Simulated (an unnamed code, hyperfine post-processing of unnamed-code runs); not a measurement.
# Reading the 7Li spectrum of LiCrP2O7

Calculated values: DFT, PBEsol+U, plane-wave PAW, default files (PAW set soft_2), collinear spin, scalar-relativistic (unnamed code), contact and point-dipole shifts scaled to 330 K with Θ = 0 K (a pure Curie law); spin-only moments, above the ordering temperature.

```cif
data_structure
_symmetry_space_group_name_H-M 'P 1'
_symmetry_Int_Tables_number 1
_cell_length_a 6.3230
_cell_length_b 6.3442
_cell_length_c 6.8357
_cell_angle_alpha 85.406
_cell_angle_beta 66.775
_cell_angle_gamma 82.238
_cell_volume 249.57
loop_
_atom_site_label
_atom_site_type_symbol
_atom_site_fract_x
_atom_site_fract_y
_atom_site_fract_z
_atom_site_occupancy
Cr1 Cr 0.90800 0.35902 0.21524 1
Cr2 Cr 0.09200 0.64098 0.78476 1
P3 P 0.78468 0.87045 0.23234 1
P4 P 0.21532 0.12955 0.76766 1
P5 P 0.65412 0.60722 0.64532 1
P6 P 0.34588 0.39278 0.35468 1
O7 O 0.06294 0.96203 0.76048 1
O8 O 0.78049 0.68439 0.77183 1
O9 O 0.94846 0.66834 0.11765 1
O10 O 0.40209 0.59315 0.78958 1
O11 O 0.59791 0.40685 0.21042 1
O12 O 0.77827 0.40557 0.52203 1
O13 O 0.64887 0.79519 0.47238 1
O14 O 0.05154 0.33166 0.88235 1
O15 O 0.21951 0.31561 0.22817 1
O16 O 0.35113 0.20481 0.52762 1
O17 O 0.93706 0.03797 0.23952 1
O18 O 0.39063 0.04986 0.85999 1
O19 O 0.60937 0.95014 0.14001 1
O20 O 0.22173 0.59443 0.47797 1
Li21 Li 0.29438 0.00384 0.16437 1
Li22 Li 0.70562 0.99616 0.83563 1
```

7Li MAS at 7.05 T (116.7 MHz), 20 kHz, 330 K; contact and dipolar shift alone, no orbital or quadrupolar part; lines under 1.5 % of the strongest are left out. NMR lines, with heights relative to the strongest:

```
position (ppm)  intensity
        -374.2        4.7
        -202.8         27
         -31.3        100
         140.1         66
         311.5         36
         482.9         39
         654.4         12
         825.8        3.7
```

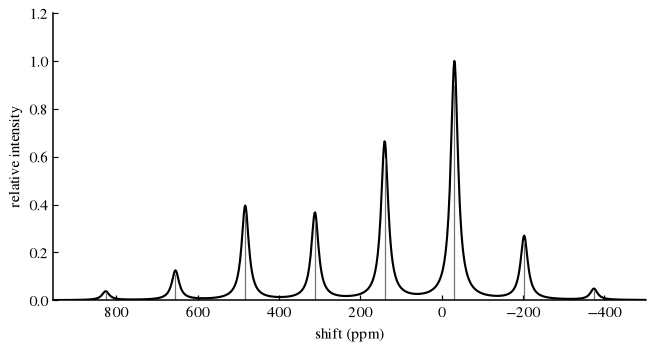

The NMR spectrum, broadened with Lorentzians of width 21 ppm; bars mark the lines.

Q: Find the isotropic shifts among the lines and assign them to the Li sites.

Sidebands are spaced by 171 ppm (the spinning rate over the resonance of 116.7 MHz). An isotropic line need not be the tallest: it is the area-weighted centre of its own family of sidebands, and the one that stays put when the rate is changed. Isotropic shifts: 140 ppm for atom 21 and the 1 atom equivalent to it (1 Cr through links of 95 to 98° (2)), reduced anisotropy 563 ppm.

The run (unnamed code, SCF and fields at the nuclei, PBEsol+U, spin-polarised, LiCrP2O7, 22 atoms, k-mesh 4×4×4, cutoff 420 eV) took 29 s on 8 threads of Arm Neoverse V2, shared host.

[Logs are printed without paths, hosts, clocks, repeated set-up lines and the standing remarks that a program may print on its own settings, such as how far it seeks lower states.]

[Hosts, paths, dates, database ids (printed as entryN), source tags and the programs' standing remarks are cut or masked in the printed files.]
